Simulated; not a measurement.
# C4H2: one molecule under many settings

How do the results and run time of C4H2 respond when the settings are drawn wide?

The runs use an electronic-structure code, Gaussian basis; the settings change from run to run.

## Step 1: The geometry

The structure was relaxed beforehand with PBE0-D4 in a triple-zeta def2 set.

SMILES `C#CC#C`, 6 atoms, charge 0, spin multiplicity 1.

Atoms are counted from 1 here; the program's logs count them from 0.

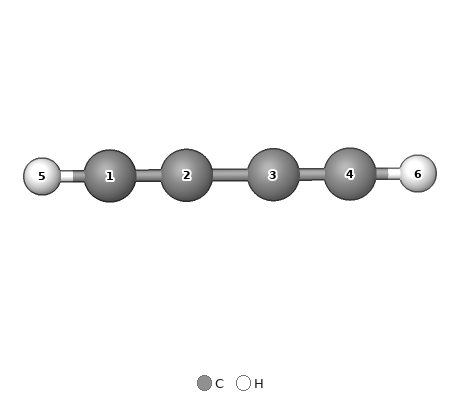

The structure; carbon grey, hydrogen white; atoms are numbered from 1 in the order of the file.

## Step 2: revPBE0/cc-pVTZ

Options: charge +1, multiplicity 2, finite nuclei.

Contents of in.yaml:

```yaml
crystal:
  periodic: [false, false, false]
  atoms:
    - {symbol: C, position_ang: [1.425955, -1.113221, 0.566784]}
    - {symbol: C, position_ang: [0.519943, -0.409271, 0.199984]}
    - {symbol: C, position_ang: [-0.505973, 0.387875, -0.215363]}
    - {symbol: C, position_ang: [-1.411958, 1.091854, -0.582176]}
    - {symbol: H, position_ang: [2.226562, -1.735245, 0.890864]}
    - {symbol: H, position_ang: [-2.212528, 1.713906, -0.906293]}
basis:
  gaussian: {orbitals: cc-pVTZ, nuclear_model: gaussian}
total_charge: 1
magnetization: {spin_polarized: true, initial_magnetization: 1}
hamiltonian: {xc: {name: revPBE0}}
```

The run is started by

```console
dft run in.yaml --threads 4 --pin off --events-out ev --progress --plain --max-ram 10444MiB
```

The program printed:

```text
Functional definition: revPBE0
  name "revPBE0"
  cite "Zhang & Yang, Phys. Rev. Lett. 80, 890 (1998) doi:10.1103/PhysRevLett.80.890"
  cite "Adamo & Barone, J. Chem. Phys. 110, 6158 (1999) doi:10.1063/1.478522"
  cite "Perdew, Burke & Ernzerhof, Phys. Rev. Lett. 77, 3865 (1996) doi:10.1103/PhysRevLett.77.3865"
  parameter a = 0.25
  parameter kappa = 1.245
  parameter beta = 0.06672455060314922
  exchange = (1 - a)*pbe_x(kappa = kappa, mu = beta*pi^2/3) + a*exact_x
  correlation = pbe_c(beta = beta)
812 factors; their error is unknown
mean field evaluation 1: about -4160.1904 eV, gradient 3.6e1 eV
mean field evaluation 2: about -4159.3888 eV, gradient 3.6e1 eV
mean field evaluation 4: about -4166.0933 eV, gradient 1.1e0 eV
mean field evaluation 8: about -4166.1051 eV, gradient 3.0e-2 eV
mean field evaluation 16: about -4166.1040 eV, gradient 1.5e-4 eV
mean field evaluation 32: about -4166.1040 eV, gradient 2.3e-4 eV
mean field -4166.10395267 eV, -153.1014963741 hartree, gradient 8.3e-7 eV, S^2 0.772677; 2 other end points of the search recorded, 0 dependent functions left out
reference -4166.10398258 eV, -153.1014974731 hartree; 13, 12 occupied and 135, 136 virtual orbitals, 812 factors
Total energy: -4166.10398258 eV, -153.1014974731 hartree
```

It took 21 s on 4 threads of Arm Neoverse V1, shared host; peak memory 0.35 GiB.

⟨S²⟩ 0.773.

## Step 3: revPBE0/aug-cc-pVDZ

This run has coordinates scaled by 1.12.

Contents of in.yaml:

```yaml
crystal:
  periodic: [false, false, false]
  atoms:
    - {symbol: C, position_ang: [1.597070, -1.246807, 0.634798]}
    - {symbol: C, position_ang: [0.582336, -0.458384, 0.223982]}
    - {symbol: C, position_ang: [-0.566690, 0.434420, -0.241207]}
    - {symbol: C, position_ang: [-1.581393, 1.222876, -0.652037]}
    - {symbol: H, position_ang: [2.493750, -1.943474, 0.997767]}
    - {symbol: H, position_ang: [-2.478031, 1.919575, -1.015049]}
basis:
  gaussian: {orbitals: aug-cc-pVDZ}
hamiltonian: {xc: {name: revPBE0}}
output: {forces: true}
```

Launched as before.

The program printed (excerpt; [...] marks lines left out):

```text
Functional definition: revPBE0
  name "revPBE0"
  cite "Zhang & Yang, Phys. Rev. Lett. 80, 890 (1998) doi:10.1103/PhysRevLett.80.890"
  cite "Adamo & Barone, J. Chem. Phys. 110, 6158 (1999) doi:10.1063/1.478522"
  cite "Perdew, Burke & Ernzerhof, Phys. Rev. Lett. 77, 3865 (1996) doi:10.1103/PhysRevLett.77.3865"
[...]
1130 factors; integrals over basis functions are off by at most 8.1e-4 eV
[...]
mean field -4172.55730988 eV, -153.3386528773 hartree, gradient 3.0e-5 eV, S^2 0.000000; 0 other end points of the search recorded, 0 dependent functions left out
[...]
reference -4172.55737563 eV, -153.3386552933 hartree; 13, 13 occupied and 97, 97 virtual orbitals, 1130 factors
Total energy: -4172.55737563 eV, -153.3386552933 hartree
Atom 0 at     1.597070    -1.246807     0.634798 Å, force    -4.722390     3.669286    -1.912018 eV/Å
Atom 1 at     0.582336    -0.458384     0.223982 Å, force     3.060395    -2.377657     1.238933 eV/Å
Atom 2 at    -0.566690     0.434420    -0.241207 Å, force    -3.060163     2.377904    -1.239047 eV/Å
Atom 3 at    -1.581393     1.222876    -0.652037 Å, force     4.722297    -3.669419     1.911989 eV/Å
Atom 4 at     2.493750    -1.943474     0.997767 Å, force    -2.578977     2.003679    -1.043928 eV/Å
Atom 5 at    -2.478031     1.919575    -1.015049 Å, force     2.578838    -2.003793     1.044070 eV/Å
Dipole moment:     0.000011     0.000009    -0.000010 e Å
```

Run time: 1.1 s. Hardware: 4 threads of Arm Neoverse V1, shared host.

Largest force 6.279 eV/Å, dipole 0.00 D.

## Step 4: B3LYP5/aug-cc-pVTZ

This run has charge +1, multiplicity 2.

Contents of in.yaml:

```yaml
crystal:
  periodic: [false, false, false]
  atoms:
    - {symbol: C, position_ang: [1.425955, -1.113221, 0.566784]}
    - {symbol: C, position_ang: [0.519943, -0.409271, 0.199984]}
    - {symbol: C, position_ang: [-0.505973, 0.387875, -0.215363]}
    - {symbol: C, position_ang: [-1.411958, 1.091854, -0.582176]}
    - {symbol: H, position_ang: [2.226562, -1.735245, 0.890864]}
    - {symbol: H, position_ang: [-2.212528, 1.713906, -0.906293]}
basis:
  gaussian: {orbitals: aug-cc-pVTZ}
total_charge: 1
magnetization: {spin_polarized: true, initial_magnetization: 1}
hamiltonian: {xc: {name: B3LYP5}}
output: {forces: true}
```

The command is unchanged.

The program printed (excerpt; [...] marks lines left out):

```text
Functional definition: B3LYP5
  name "B3LYP5"
  cite "Stephens, Devlin, Chabalowski & Frisch, J. Phys. Chem. 98, 11623 (1994) doi:10.1021/j100096a001"
  cite "Becke, Phys. Rev. A 38, 3098 (1988) doi:10.1103/PhysRevA.38.3098"
  cite "Lee, Yang & Parr, Phys. Rev. B 37, 785 (1988) doi:10.1103/PhysRevB.37.785"
  cite "Vosko, Wilk & Nusair, Can. J. Phys. 58, 1200 (1980) doi:10.1139/p80-159"
[...]
916 factors; their error is unknown
[...]
mean field -4165.76636609 eV, -153.0890902960 hartree, gradient 6.5e-10 eV, S^2 0.764370; 2 other end points of the search recorded, 0 dependent functions left out
[...]
reference -4165.76661294 eV, -153.0890993676 hartree; 13, 12 occupied and 217, 218 virtual orbitals, 916 factors
Total energy: -4165.76661294 eV, -153.0890993676 hartree
Atom 0 at     1.425955    -1.113221     0.566784 Å, force     1.459331    -1.133840     0.590703 eV/Å
Atom 1 at     0.519943    -0.409271     0.199984 Å, force    -3.012274     2.340560    -1.219487 eV/Å
Atom 2 at    -0.505973     0.387875    -0.215363 Å, force     3.012197    -2.340544     1.219510 eV/Å
Atom 3 at    -1.411958     1.091854    -0.582176 Å, force    -1.459229     1.133823    -0.590763 eV/Å
Atom 4 at     2.226562    -1.735245     0.890864 Å, force     0.217316    -0.168891     0.088045 eV/Å
Atom 5 at    -2.212528     1.713906    -0.906293 Å, force    -0.217342     0.168892    -0.088009 eV/Å
Dipole moment:     0.000009     0.000009    -0.000008 e Å
```

Run time: 54 s. Hardware: 4 threads of Arm Neoverse V1, shared host; peak memory 0.7 GiB.

Largest force 4.005 eV/Å, ⟨S²⟩ 0.764.

## Step 5: PBE-QIDH/def2-SVPD

Options: atoms shaken by 0.15 Å.

Contents of in.yaml:

```yaml
crystal:
  periodic: [false, false, false]
  atoms:
    - {symbol: C, position_ang: [1.398081, -1.003223, 0.647650]}
    - {symbol: C, position_ang: [0.194537, -0.571227, 0.076338]}
    - {symbol: C, position_ang: [-0.327616, 0.282282, -0.288772]}
    - {symbol: C, position_ang: [-1.449771, 0.757596, -0.687450]}
    - {symbol: H, position_ang: [2.245696, -1.854066, 0.974975]}
    - {symbol: H, position_ang: [-2.196915, 1.715550, -0.727288]}
basis:
  gaussian: {orbitals: def2-SVPD}
hamiltonian: {xc: {name: PBE-QIDH}}
output: {forces: true}
```

Launched as before.

The program printed (excerpt; [...] marks lines left out):

```text
Functional definition: PBE-QIDH
  name "PBE-QIDH"
  cite "Brémond, Sancho-García, Pérez-Jiménez & Adamo, J. Chem. Phys. 141, 031101 (2014) doi:10.1063/1.4890314"
  cite "Perdew, Burke & Ernzerhof, Phys. Rev. Lett. 77, 3865 (1996) doi:10.1103/PhysRevLett.77.3865"
[...]
967 factors; integrals over basis functions are off by at most 1.2e-3 eV
[...]
mean field -4153.28717089 eV, -152.6304883311 hartree, gradient 7.8e-6 eV, S^2 0.000000; 0 other end points of the search recorded, 0 dependent functions left out; unrestricted orbitals would lower it
4 core orbitals not correlated: weight in the atoms' cores, before any rotation towards them, 1.000 or more for the frozen orbitals, at most 0.000 for the correlated occupied ones
reference -4153.28718325 eV, -152.6304887852 hartree; 9, 9 occupied and 83, 83 virtual orbitals, 967 factors
second order -19.09362776 eV of doubles, -0.00000000 eV of singles
[...]
Total energy: -4159.65172583 eV, -152.8643814112 hartree
Atom 0 at     1.398081    -1.003223     0.647650 Å, force    -3.720210    -1.042623    -1.657369 eV/Å
Atom 1 at     0.194537    -0.571227     0.076338 Å, force    27.534929   -29.374911    15.818756 eV/Å
Atom 2 at    -0.327616     0.282282    -0.288772 Å, force   -22.528301    26.648333   -13.087949 eV/Å
Atom 3 at    -1.449771     0.757596    -0.687450 Å, force    -0.311329     4.407004     0.722454 eV/Å
Atom 4 at     2.245696    -1.854066     0.974975 Å, force    -2.994557     2.547029    -1.333060 eV/Å
Atom 5 at    -2.196915     1.715550    -0.727288 Å, force     2.019469    -3.184832    -0.462831 eV/Å
Dipole moment:     0.002982    -0.007986    -0.007424 e Å
```

It took 2.3 s on 4 threads of Arm Neoverse V1, shared host.

Largest force 43.258 eV/Å, dipole 0.05 D.

## Step 6: revPBE/def2-mTZVP

Options: density fitting with def2-universal-jkfit, D3(BJ) with three-body dispersion.

Contents of in.yaml:

```yaml
crystal:
  periodic: [false, false, false]
  atoms:
    - {symbol: C, position_ang: [1.425955, -1.113221, 0.566784]}
    - {symbol: C, position_ang: [0.519943, -0.409271, 0.199984]}
    - {symbol: C, position_ang: [-0.505973, 0.387875, -0.215363]}
    - {symbol: C, position_ang: [-1.411958, 1.091854, -0.582176]}
    - {symbol: H, position_ang: [2.226562, -1.735245, 0.890864]}
    - {symbol: H, position_ang: [-2.212528, 1.713906, -0.906293]}
basis:
  gaussian: {orbitals: def2-mTZVP, fitting: {mean_field: def2-universal-jkfit}}
hamiltonian: {xc: {name: revPBE}, dispersion: d3bjatm}
output: {forces: true}
```

Launched as before.

The program printed (excerpt; [...] marks lines left out):

```text
Functional definition: revPBE
  name "revPBE"
  cite "Zhang & Yang, Phys. Rev. Lett. 80, 890 (1998) doi:10.1103/PhysRevLett.80.890"
  cite "Perdew, Burke & Ernzerhof, Phys. Rev. Lett. 77, 3865 (1996) doi:10.1103/PhysRevLett.77.3865"
[...]
336 factors; integrals over basis functions are off by at most 1.6e-1 eV
[...]
mean field -4176.78351511 eV, -153.4939630548 hartree, gradient 7.8e-5 eV, S^2 0.000000; 0 other end points of the search recorded, 0 dependent functions left out
[...]
reference -4176.78355945 eV, -153.4939646841 hartree; 13, 13 occupied and 69, 69 virtual orbitals, 336 factors
Total energy: -4177.02553941 eV, -153.5028572838 hartree
Atom 0 at     1.425955    -1.113221     0.566784 Å, force     1.018172    -0.791079     0.412146 eV/Å
Atom 1 at     0.519943    -0.409271     0.199984 Å, force    -1.134855     0.881809    -0.459432 eV/Å
Atom 2 at    -0.505973     0.387875    -0.215363 Å, force     1.134793    -0.881772     0.459428 eV/Å
Atom 3 at    -1.411958     1.091854    -0.582176 Å, force    -1.018089     0.791045    -0.412164 eV/Å
Atom 4 at     2.226562    -1.735245     0.890864 Å, force     0.202867    -0.157661     0.082173 eV/Å
Atom 5 at    -2.212528     1.713906    -0.906293 Å, force    -0.202887     0.157658    -0.082150 eV/Å
Dipole moment:     0.000009     0.000006    -0.000008 e Å
```

Run time: 0.4 s. Hardware: 4 threads of Arm Neoverse V1, shared host.

Largest force 1.509 eV/Å, dipole 0.00 D.

## Step 7: B3LYP5/cc-pVDZ

Options: a grid of angular degree 47, relativity set to none.

in.yaml: that of step 6 with these lines changed.

```diff
@@ -10,4 +10,4 @@
 basis:
-  gaussian: {orbitals: def2-mTZVP, fitting: {mean_field: def2-universal-jkfit}}
-hamiltonian: {xc: {name: revPBE}, dispersion: d3bjatm}
+  gaussian: {orbitals: cc-pVDZ, final_grid: {core_spheres: 20, valence_spheres: 16, degree: 47}}
+hamiltonian: {xc: {name: B3LYP5}, pseudopotentials: {relativity: none}}
 output: {forces: true}
```

Same command.

The program printed (excerpt; [...] marks lines left out):

```text
Functional definition: B3LYP5
  name "B3LYP5"
  cite "Stephens, Devlin, Chabalowski & Frisch, J. Phys. Chem. 98, 11623 (1994) doi:10.1021/j100096a001"
  cite "Becke, Phys. Rev. A 38, 3098 (1988) doi:10.1103/PhysRevA.38.3098"
  cite "Lee, Yang & Parr, Phys. Rev. B 37, 785 (1988) doi:10.1103/PhysRevB.37.785"
  cite "Vosko, Wilk & Nusair, Can. J. Phys. 58, 1200 (1980) doi:10.1139/p80-159"
[...]
620 factors; integrals over basis functions are off by at most 7.7e-4 eV
[...]
mean field -4174.13904583 eV, -153.3967806010 hartree, gradient 2.8e-5 eV, S^2 0.000000; 0 other end points of the search recorded, 0 dependent functions left out
[...]
reference -4174.13924626 eV, -153.3967879670 hartree; 13, 13 occupied and 53, 53 virtual orbitals, 620 factors
Total energy: -4174.13924626 eV, -153.3967879670 hartree
Atom 0 at     1.425955    -1.113221     0.566784 Å, force     0.833968    -0.647953     0.337551 eV/Å
Atom 1 at     0.519943    -0.409271     0.199984 Å, force    -0.665446     0.517083    -0.269371 eV/Å
Atom 2 at    -0.505973     0.387875    -0.215363 Å, force     0.665388    -0.517032     0.269364 eV/Å
Atom 3 at    -1.411958     1.091854    -0.582176 Å, force    -0.833887     0.647904    -0.337569 eV/Å
Atom 4 at     2.226562    -1.735245     0.890864 Å, force     0.246999    -0.191956     0.100048 eV/Å
Atom 5 at    -2.212528     1.713906    -0.906293 Å, force    -0.247021     0.191954    -0.100023 eV/Å
Dipole moment:     0.000008     0.000005    -0.000007 e Å
```

Run time: 0.75 s. Hardware: 4 threads of Arm Neoverse V1, shared host.

Largest force 1.109 eV/Å, dipole 0.00 D.

## Step 8: wB97X/x2c-TZVPPall

Set apart from the defaults: multiplicity 3, a grid of angular degree 11.

in.yaml: that of step 7 with these lines changed.

```diff
@@ -10,4 +10,4 @@
 basis:
-  gaussian: {orbitals: cc-pVDZ, final_grid: {core_spheres: 20, valence_spheres: 16, degree: 47}}
-hamiltonian: {xc: {name: B3LYP5}, pseudopotentials: {relativity: none}}
-output: {forces: true}
+  gaussian: {orbitals: x2c-TZVPPall, final_grid: {core_spheres: 5, valence_spheres: 4, degree: 11}}
+magnetization: {spin_polarized: true, initial_magnetization: 2}
+hamiltonian: {xc: {name: wB97X}}
```

Same command.

The program printed (excerpt; [...] marks lines left out):

```text
Functional definition: wB97X
  name "wB97X"
  cite "Chai & Head-Gordon, J. Chem. Phys. 128, 084106 (2008) doi:10.1063/1.2834918"
  cite "Becke, J. Chem. Phys. 107, 8554 (1997) doi:10.1063/1.475007"
[...]
  # The coefficients of nought are those of the uniform gas.
[...]
      + exact_x_lr(omega)
[...]
      + integral(e_c_pw_opposite_spin*poly(b97_u_opposite, 1, cos1, cos2, cos3, cos4))
838 factors; their error is unknown
197 factors; integrals over basis functions are off by at most 5.7e-6 eV
[...]
mean field -4174.00285116 eV, -153.3917755395 hartree, gradient 1.3e-6 eV, S^2 2.009885; 6 other end points of the search recorded, 0 dependent functions left out
reference -4174.00283573 eV, -153.3917749723 hartree; 14, 12 occupied and 138, 140 virtual orbitals, 838 factors
Total energy: -4174.00283573 eV, -153.3917749723 hartree
Relativity: scalar
```

Run time: 7.5 s. Hardware: 4 threads of Arm Neoverse V1, shared host; peak memory 0.4 GiB.

⟨S²⟩ 2.010.

## Step 9: B3LYP/cc-pVTZ-DK

This run has coordinates scaled by 0.96, D4 dispersion.

Contents of in.yaml:

```yaml
crystal:
  periodic: [false, false, false]
  atoms:
    - {symbol: C, position_ang: [1.368917, -1.068692, 0.544113]}
    - {symbol: C, position_ang: [0.499145, -0.392900, 0.191985]}
    - {symbol: C, position_ang: [-0.485734, 0.372360, -0.206748]}
    - {symbol: C, position_ang: [-1.355480, 1.048180, -0.558888]}
    - {symbol: H, position_ang: [2.137500, -1.665835, 0.855229]}
    - {symbol: H, position_ang: [-2.124026, 1.645350, -0.870042]}
basis:
  gaussian: {orbitals: cc-pVTZ-DK}
hamiltonian: {xc: {name: B3LYP}, dispersion: d4}
```

Launched as before.

The program printed (excerpt; [...] marks lines left out):

```text
Functional definition: B3LYP
  name "B3LYP"
  cite "Stephens, Devlin, Chabalowski & Frisch, J. Phys. Chem. 98, 11623 (1994) doi:10.1021/j100096a001"
  cite "Becke, Phys. Rev. A 38, 3098 (1988) doi:10.1103/PhysRevA.38.3098"
  cite "Lee, Yang & Parr, Phys. Rev. B 37, 785 (1988) doi:10.1103/PhysRevB.37.785"
  cite "Vosko, Wilk & Nusair, Can. J. Phys. 58, 1200 (1980) doi:10.1139/p80-159"
[...]
780 factors; their error is unknown
[...]
mean field -4179.41721402 eV, -153.5907497045 hartree, gradient 4.2e-6 eV, S^2 0.000000; 0 other end points of the search recorded, 0 dependent functions left out
reference -4179.41742301 eV, -153.5907573848 hartree; 13, 13 occupied and 135, 135 virtual orbitals, 780 factors
Total energy: -4179.56540340 eV, -153.5961955639 hartree
Relativity: scalar
```

Wall time 0.85 s (4 threads of Arm Neoverse V1, shared host).

## Step 10: PBE/aug-cc-pVTZ

Set apart from the defaults: atoms shaken by 0.08 Å, D3(BJ) with three-body dispersion.

Contents of in.yaml:

```yaml
crystal:
  periodic: [false, false, false]
  atoms:
    - {symbol: C, position_ang: [1.348136, -1.096137, 0.525456]}
    - {symbol: C, position_ang: [0.492238, -0.462966, 0.065689]}
    - {symbol: C, position_ang: [-0.527496, 0.429663, -0.170570]}
    - {symbol: C, position_ang: [-1.374853, 1.131077, -0.553639]}
    - {symbol: H, position_ang: [2.114426, -1.816729, 0.870492]}
    - {symbol: H, position_ang: [-2.237834, 1.652944, -0.916592]}
basis:
  gaussian: {orbitals: aug-cc-pVTZ}
hamiltonian: {xc: {name: PBE}, dispersion: d3bjatm}
```

Same command.

The program printed:

```text
Functional definition: PBE
  name "PBE"
  cite "Perdew, Burke & Ernzerhof, Phys. Rev. Lett. 77, 3865 (1996) doi:10.1103/PhysRevLett.77.3865"
  parent pbe
  parameter kappa = 0.804
  parameter beta = 0.06672455060314922
  exchange = pbe_x(kappa = kappa, mu = beta*pi^2/3)
  correlation = pbe_c(beta = beta)
916 factors; their error is unknown
mean field evaluation 1: about -4160.9132 eV, gradient 6.8e1 eV
mean field evaluation 2: about -4148.2430 eV, gradient 9.3e1 eV
mean field evaluation 4: about -4171.7349 eV, gradient 1.4e1 eV
mean field evaluation 8: about -4172.1487 eV, gradient 9.4e-2 eV
mean field evaluation 16: about -4172.1200 eV, gradient 4.7e-5 eV
mean field -4172.11995491 eV, -153.3225803783 hartree, gradient 4.7e-5 eV, S^2 0.000000; 0 other end points of the search recorded, 0 dependent functions left out
reference -4172.12002240 eV, -153.3225828587 hartree; 13, 13 occupied and 217, 217 virtual orbitals, 916 factors
Total energy: -4172.21443609 eV, -153.3260524978 hartree
```

It took 1.4 s on 4 threads of Arm Neoverse V1, shared host.

## Step 11: All runs side by side

| level | charge | multiplicity | geometry | functions | energy (eV) | time |
| --- | --- | --- | --- | --- | --- | --- |
| revPBE0/cc-pVTZ | 1 | 2 | relaxed | 148 | -4166.104 | 21 s |
| revPBE0/aug-cc-pVDZ | 0 | 1 | scaled | 110 | -4172.557 | 1.1 s |
| B3LYP5/aug-cc-pVTZ | 1 | 2 | relaxed | 230 | -4165.767 | 54 s |
| PBE-QIDH/def2-SVPD | 0 | 1 | shaken | 96 | -4159.652 | 2.3 s |
| revPBE/def2-mTZVP | 0 | 1 | relaxed | 82 | -4177.026 | 0.4 s |
| B3LYP5/cc-pVDZ | 0 | 1 | relaxed | 66 | -4174.139 | 0.75 s |
| wB97X/x2c-TZVPPall | 0 | 3 | relaxed | 152 | -4174.003 | 7.5 s |
| B3LYP/cc-pVTZ-DK | 0 | 1 | scaled | 148 | -4179.565 | 0.85 s |
| PBE/aug-cc-pVTZ | 0 | 1 | shaken | 230 | -4172.214 | 1.4 s |

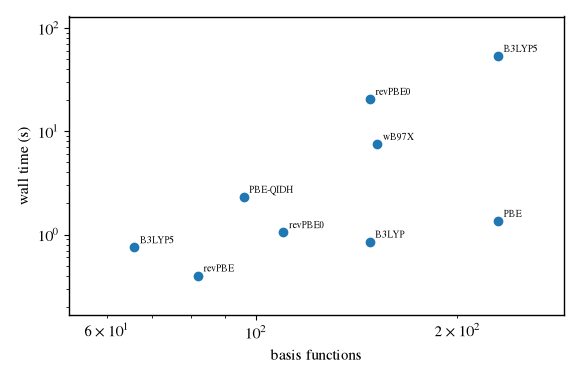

Wall time against the number of basis functions (shared host).

## Step 12: Summary of results

```
                                         quantity                     value
                                             runs                         9
                                         quickest  revPBE/def2-mTZVP, 0.4 s
                                          slowest  B3LYP5/aug-cc-pVTZ, 54 s
spread of total energies, same state and geometry                    2.9 eV
                  dipole, same state and geometry            0.00 to 0.00 D
```

In words: B3LYP5/aug-cc-pVTZ took 134 times as long as revPBE/def2-mTZVP. The jobs differ in tasks and options as well as level. The totals spread over 3 eV; they can't be compared across methods or bases. At the PBE0-D4/def2-TZVP geometry and in the same state, runs without warnings or point charges leave forces up to 1.51 eV/Å (revPBE/def2-mTZVP), against 43.3 eV/Å where the atoms were moved.
